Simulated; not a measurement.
# TiAl3 (I4/mmm): mode 4 A2u against volume, fitted and tested on a withheld row

System: TiAl3 (I4/mmm), 3 Al and 1 Ti in the cell. From the study “Phonons of TiAl3 (I4/mmm) against volume”.

Method: DFT LDA, scalar-relativistic, plane waves, PAW; PAW set soft_1. Settings shared by all rows: cutoff 420 eV, 16×16×16 k-mesh. These are harmonic frequencies at zero temperature: anharmonic shifts, linewidths and thermal expansion are left out. The runs are without spin polarisation, although the cell has an odd electron count. The PAW files were made for PBE; the program adapts parts of them to the functional of the run, but their partial waves stay those of PBE, an approximation that was not tested in this session. Only the zone centre was solved, so an instability at another wavevector cannot show here.

Each mode is tracked from rest by its pattern, and modes that stay within 0.3 cm⁻¹ of each other stand once; shape and atoms are relaxed in each cell where symmetry leaves them free; all runs use 16×16×16 k points and Methfessel-Paxton smearing of 0.2 eV.

The table, with one value held back:

| volume (Å³/atom) | mode 4 A2u (cm⁻¹) |
| --- | --- |
| 13.626 | 241.71 |
| 13.929 | 234.16 |
| 14.232 | 226.81 |
| 14.534 | 219.64 |
| 14.837 | 212.66 |
| 14.989 | 209.24 |
| 15.14 | 205.85 |
| 15.443 | 199.21 |
| 15.746 | ? |
| 16.048 | 186.42 |

What mode 4 A2u should the row at volume = 15.746 Å³/atom hold? Fit a suitable law to the other rows.

**Law.** A mode obeys ln ω = const − γ ln V where its Grüneisen parameter γ is constant; over this range γ drifts, so a cubic in u = ln(V/14.989) is fitted. In symbols, ln ω = c0 + c1 u + c2 u² + c3 u³, with mode 4 A2u in cm⁻¹.

**Fit.** Least squares on 9 rows gives c0 = 5.3434, c1 = -1.6109, c2 = -1.107 and c3 = -0.89679.

```
volume (Å³/atom)    ln ω  computed      fit  computed − fit
          13.626  5.4877    241.71  241.699           0.011
          13.929  5.4560    234.16  234.147           0.013
          14.232  5.4241    226.81  226.792           0.018
          14.534  5.3920    219.64  219.649          -0.009
          14.837  5.3597    212.66  212.662          -0.002
          14.989  5.3435    209.24  209.223           0.017
           15.14  5.3271    205.85  205.849           0.001
          15.443  5.2944    199.21  199.203           0.007
          16.048  5.2280    186.42  186.416           0.004
```

At u = 0 the slope gives γ = −c1 = 1.61, and γ changes by −2 c2 = 2.21 per unit of ln V.

**Prediction.** At volume = 15.746 Å³/atom, the fit gives ln ω = 5.2612, so the law predicts 192.720 cm⁻¹. The computed value is 192.74 cm⁻¹, 0.020 above the prediction (under 0.1 % of it). The row lies between fitted rows, so this is an interpolation.

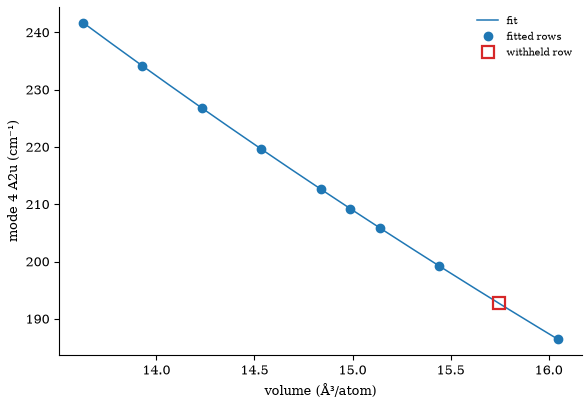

The rows, the fitted law and the withheld row.

Measured cost of this study's runs, whether or not they are used above (LDA, TiAl3, 4 atoms, k-mesh 16×16×16, cutoff 420 eV), all on 4 threads of Intel Xeon 6975P-C (Granite Rapids), shared host:

| run | runs | wall time |
| --- | --- | --- |
| cell relaxation | 11 | 8.6 to 13 s each |
| DFPT phonons | 10 | 50 to 61 s each |

[Logs are printed without paths, hosts, clocks, repeated set-up lines and the standing remarks that a program may print on its own settings, such as how far it seeks lower states.]

[Hosts, paths, dates, database ids (printed as entryN), source tags and the programs' standing remarks are cut or masked in the printed files.]
